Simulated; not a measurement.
# AlGeH (triplet): inputs that go wrong

3 inputs are run for AlGeH (triplet) as typed; the log has to tell whether the result can be used and what must change.

Computed with an electronic-structure code, Gaussian basis. Level: the settings change from run to run.

24 further runs of the same task are left out: 2 for a known fault of the program, 8 that didn't finish, 14 set aside as unsound or not needed.

## (1) What is computed

The geometry is a PBE0/def2-TZVP stationary point (not a proven minimum). No spin-orbit coupling is included. The filled d shell of Ge may be among the frozen orbitals whatever the setting's name suggests; the logs give the count.

3 atoms, charge 0, spin multiplicity 3.

Atoms are counted from 1 here; the program's logs count them from 0.

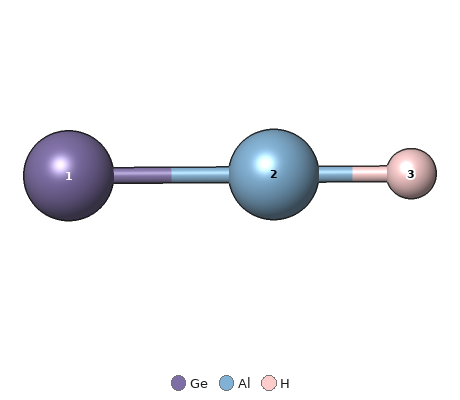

The structure; germanium purple, aluminium light blue, hydrogen pink; atoms are numbered from 1 in the order of the file.

## (2) Try 1

Input file in.yaml:

```yaml
crystal:
  periodic: [false, false, false]
  atoms:
    - {symbol: Ge, position_ang: [0.000000, 0.000000, 2.125993]}
    - {symbol: Al, position_ang: [0.000000, 0.000000, -0.262451]}
    - {symbol: H, position_ang: [0.000000, 0.000000, -1.863543]}
basis:
  gaussian: {orbitals: cc-pVDZ}
correlation: {active_space: {window: {electrons: 4, orbitals: 4}}}
magnetization: {spin_polarized: true, initial_magnetization: 2}
```

Run with:

```bash
$ dft run in.yaml --threads 1 --pin off --events-out ev --progress --plain --max-ram 2393MiB
```

Log:

```text
Error: invalid value for `correlation.active_space`: it starts from restricted Hartree–Fock orbitals; set hamiltonian.xc: hf without magnetization.spin_polarized
```

It took 0.03 s on 1 thread of Arm Neoverse V1, shared host.

What is wrong: The run was refused. An active space is asked on unrestricted orbitals. To mend it, drop spin_polarized: true.

## (3) Try 2

Input file in.yaml:

```yaml
crystal:
  periodic: [false, false, false]
  atoms:
    - {symbol: Ge, position_ang: [0.000000, 0.000000, 2.125993]}
    - {symbol: Al, position_ang: [0.000000, 0.000000, -0.262451]}
    - {symbol: H, position_ang: [0.000000, 0.000000, -1.863543]}
basis:
  gaussian: {orbitals: cc-pVDZ}
magnetization: {spin_polarized: false, initial_magnetization: 2}
correlation: {active_space: {window: {electrons: 4, orbitals: 4}, states: [{multiplicity: 3, irrep: T2g, weights: [1]}]}}
accuracy: high
```

The command is unchanged.

Log:

```text
Functional definition: HF
  name "HF"
  cite "Fock, Z. Phys. 61, 126 (1930) doi:10.1007/BF01340294"
  parent pbe
  exchange = exact_x
  correlation = 0
950 factors; integrals over basis functions are off by at most 4.4e-9 eV
mean field evaluation 1: about -63069.7411 eV, gradient 6.9e0 eV
mean field evaluation 2: about -63069.7452 eV, gradient 6.9e0 eV
mean field evaluation 4: about -63070.1708 eV, gradient 5.8e-1 eV
mean field evaluation 8: about -63070.1749 eV, gradient 1.2e-3 eV
mean field -63070.17490551 eV, -2317.7861772775 hartree, gradient 1.7e-8 eV, S^2 2.000000; 0 other end points of the search recorded, 0 dependent functions left out
reference -63070.17490551 eV, -2317.7861772775 hartree; 24, 22 occupied and 26, 28 virtual orbitals, 950 factors
Error: the irrep T2g is not accepted for these orbitals, which take A1, B1, B2, A2, or 1 to 4
```

It took 1.4 s on 1 thread of Arm Neoverse V1, shared host.

What is wrong: The run stopped with an error. The symmetry label isn't in the molecule's group. Cure: name an irrep that the log lists.

## (4) Try 3

Input file in.yaml:

```yaml
crystal:
  periodic: [false, false, false]
  atoms:
    - {symbol: Ge, position_ang: [0.000000, 0.000000, 4.017489]}
    - {symbol: Al, position_ang: [0.000000, 0.000000, -0.495954]}
    - {symbol: H, position_ang: [0.000000, 0.000000, -3.521537]}
basis:
  gaussian: {orbitals: cc-pVDZ}
magnetization: {spin_polarized: false, initial_magnetization: 2}
hamiltonian: {xc: {name: PBE}}
correlation: {method: ccsd, electrons: outside_noble_gas}
scf: {lower_state_search: full}
```

The command is unchanged.

Log, shortened:

```text
Functional definition: PBE
  name "PBE"
  cite "Perdew, Burke & Ernzerhof, Phys. Rev. Lett. 77, 3865 (1996) doi:10.1103/PhysRevLett.77.3865"
  parent pbe
[...]
553 factors; integrals over basis functions are off by at most 7.8e-4 eV
[...]
mean field -63112.26207423 eV, -2319.3328522002 hartree, gradient 6.0e-9 eV, S^2 2.000000; 25 other end points of the search recorded, 0 dependent functions left out
[...]
unrestricted determinant -63067.16187961 eV, -2317.6754506178 hartree, S^2 2.8142
19 core orbitals not correlated: weight in the atoms' cores, before any rotation towards them, 1.000 or more for the frozen orbitals, at most 0.000 for the correlated occupied ones
reference -63065.36655397 eV, -2317.6094736177 hartree; 5, 3 occupied and 26, 28 virtual orbitals, 553 factors
second order -3.15181670 eV of doubles, -0.56712596 eV of singles
cycle   1  -4.08379657 eV  change   -3.9e-1 eV  update   1.9e-1
[...]
cycle  32  -4.73631773 eV  change   -3.7e-6 eV  update   4.5e-6
Total energy: -63070.10287170 eV, -2317.7835300838 hartree
```

Wall time 38 s (1 thread of Arm Neoverse V1, shared host).

Diagnosis: The run converged, which proves nothing about the input. The coordinates are scaled by the bohr-ångström factor. The shortest distance is 3.03 Å, against 1.60 Å in the geometry of step 1. Its energy belongs to another geometry. Cure: restore the coordinates in ångström.

## (5) Summary

```
try                level                ended                                                   cause    time
  1  CASSCF(4,4)/cc-pVDZ              refused       an active space is asked on unrestricted orbitals  0.03 s
  2  CASSCF(4,4)/cc-pVDZ  stopped by an error        the symmetry label isn't in the molecule's group   1.4 s
  3         CCSD/cc-pVDZ            converged  the coordinates are scaled by the bohr-ångström factor    38 s
```

1 refused, 1 stopped by an error, 1 converged. The input that converges on a wrong geometry or spin is the dangerous one: no error points at it, so geometry and ⟨S²⟩ have to be checked.
